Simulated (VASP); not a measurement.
# TiAl3: electronic free energy of the static lattice less the lowest against volume, fitted and tested on a withheld row

System: TiAl3, 1 Ti and 3 Al in the cell, space group I4/mmm. From the study “A VASP study of TiAl3 (PBE + D4): structure first, properties next”.

Method: PBE with D4; plane waves and PAW (Ti_sv, Al) (VASP 6.6.1). Settings shared by all rows: PAW datasets (Ti_sv, Al), PAW release PBE 64, 8×8×8 k-mesh, ENCUT 400 eV, ISMEAR -1, SIGMA 0.05 eV. With an odd electron count and no spin the cell is a metal by construction. No search among competing phases was made, and a listed structure need not be the one stable at ambient conditions. All values are for a static lattice at zero temperature.

Each row is one run; the cell is scaled evenly and the fractional positions agree within 0.0002.

The table, with one value held back:

| volume (Å³/atom) | electronic free energy of the static lattice less the lowest (meV/atom) |
| --- | --- |
| 14.499 | 23.76 |
| 14.808 | 10.67 |
| 15.116 | 2.90 |
| 15.425 | 0.00 |
| 15.733 | 1.50 |
| 16.042 | ? |
| 16.35 | 16.00 |

Q: Choose a law, fit it, and give the withheld electronic free energy of the static lattice less the lowest (volume = 16.042 Å³/atom).

**Law.** Energy against volume follows the Birch–Murnaghan form, which is a polynomial in the Eulerian strain: third order, a cubic in t = (V/15.425)^(−2/3) − 1. In symbols, E = c0 + c1 t + c2 t² + c3 t³, with electronic free energy of the static lattice less the lowest in meV/atom.

**Fit.** Least squares on 6 rows gives c0 = 0.0075923, c1 = 47.6049, c2 = 12266.2 and c3 = -345.118.

| volume (Å³/atom) | t | computed | fit | computed − fit |
| --- | --- | --- | --- | --- |
| 14.499 | 0.042137 | 23.76 | 23.766 | -0.006 |
| 14.808 | 0.027588 | 10.67 | 10.650 | 0.020 |
| 15.116 | 0.013582 | 2.90 | 2.916 | -0.016 |
| 15.425 | 0 | 0.00 | 0.008 | -0.008 |
| 15.733 | -0.013094 | 1.50 | 1.488 | 0.012 |
| 16.35 | -0.038082 | 16.00 | 16.002 | -0.002 |

The slope vanishes at t = -0.00194, so the minimum lies at V = 15.425 × (1 + t)^(−3/2) = 15.47 Å³/atom. There B = V d²E/dV² = (4/9)(1 + t)² (d²E/dt²) / V = 113 GPa.

Shape and fractional positions are held, so this modulus can lie above that of a cell free to relax.

**Prediction.** At volume = 16.042 Å³/atom, t = -0.025808, so the law predicts 6.955 meV/atom. The computed value is 6.93 meV/atom, 0.025 below the prediction. The row lies between fitted rows, so this is an interpolation. The miss is 2 times the rms residual of the fit, 0.012.

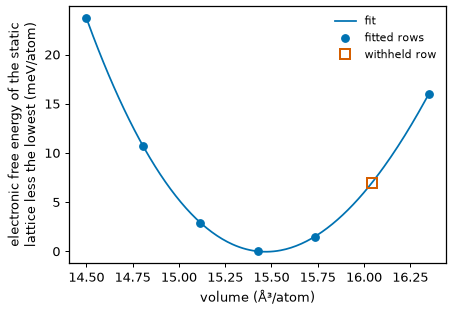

The rows, the fitted law and the withheld row.

Wall times in the study that this comes from, which may hold more runs than are used here (VASP, SCF, PBE+D4, TiAl3, 4 atoms, k-mesh 8×8×8, cutoff 400 eV): 7 runs, 64 s to 1.8 min each, on 2 MPI ranks of AMD EPYC 7R43 (Zen 3), shared host.

[Hosts, paths, dates, database ids (printed as entryN), source tags and the programs' standing remarks are cut or masked in the printed files.]

[A measured line is paired with the nearest computed mode of its activity, which favours agreement.]

[In band tables of VASP the shares of atoms and orbitals are scaled to a sum of 1 inside the atoms' spheres.]
